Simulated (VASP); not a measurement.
# Density of states of BN

BN, hexagonal, space group P6₃mc (No. 186); a = 2.542 Å and c = 4.205 Å. A PBE-D3(BJ) calculation by VASP (15 × 15 × 8 k-points). The cell was relaxed with PBE-D3(BJ). Zero is the top of the valence band.

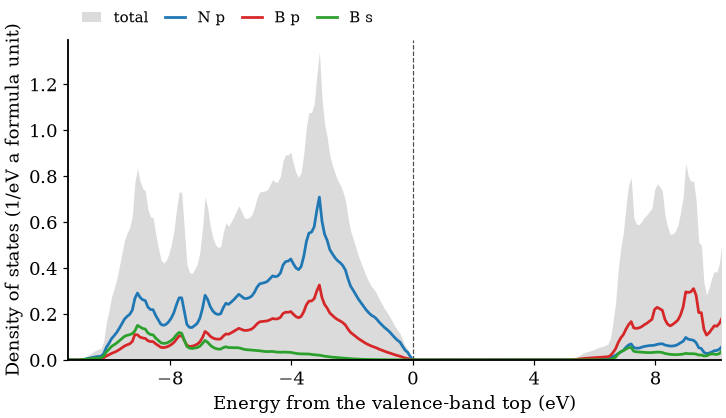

Between 0 and 5.18 eV the mesh has no states: that is the gap. From about −10.9 eV up to zero the filled states follow one another without a break and hold 6 electrons a formula unit; taken together they are mainly N p (about 45 %). The run's other 2 electrons a formula unit lie deeper. PBE as a rule gives too small a gap, so the measured one is probably larger. The curves by orbital and the shares of the total count only what lies inside spheres round the atoms; the rest lies between them. BN usually takes another structure.

The run (VASP, SCF and DOS, PBE+D3(BJ), BN, 4 atoms, k-mesh 15×15×8, cutoff 520 eV) took 7.6 s on 4 MPI ranks of Intel Xeon 6975P-C (Granite Rapids), shared host.
